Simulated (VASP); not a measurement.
# Band structure of Mg₂Si by LDA, PBE and r²SCAN

Mg₂Si, cubic, space group Fm3̄m (No. 225), a = 6.350 Å. The same cell and path were run with LDA, PBE and r²SCAN in VASP. Each set has its zero at its own valence-band top.

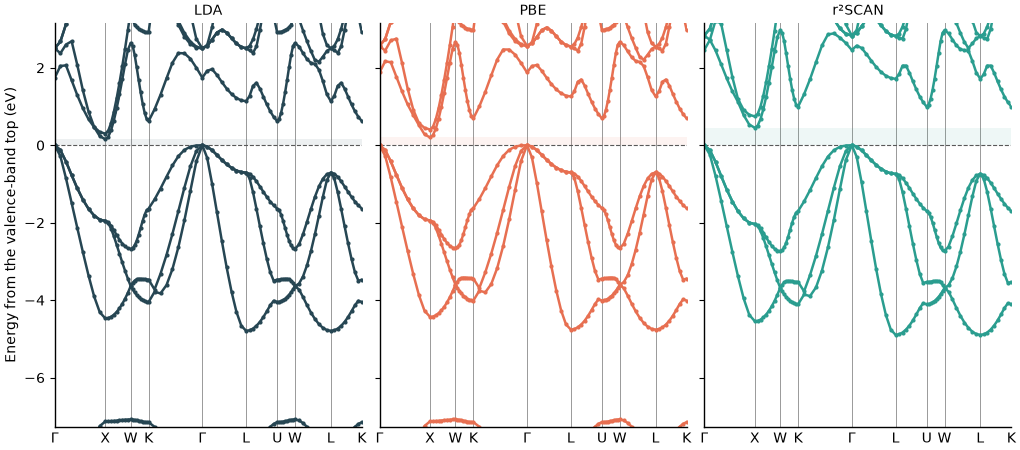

| functional | gap on the path (eV) | smallest vertical gap (eV) | valence top | conduction bottom |
| --- | --- | --- | --- | --- |
| LDA | 0.15 | 1.74 | Γ | X |
| PBE | 0.20 | 1.88 | Γ | X |
| r²SCAN | 0.45 | 2.45 | Γ | X |

r²SCAN gives the widest gap on this path, 0.45 eV, and LDA the narrowest, 0.15 eV: 0.30 eV apart. Both band edges stay at the same points.

Values given without a source come from calculations.

Run times and hardware (VASP, SCF and bands, Mg2Si, 3 atoms, k-mesh 6×6×6, cutoff 350 eV), all on 4 MPI ranks of Intel Xeon Platinum 8375C at 2.90GHz (Ice Lake), shared host:

| level | wall time |
| --- | --- |
| LDA | 12 s |
| PBE | 15 s |
| r2SCAN | 43 s |
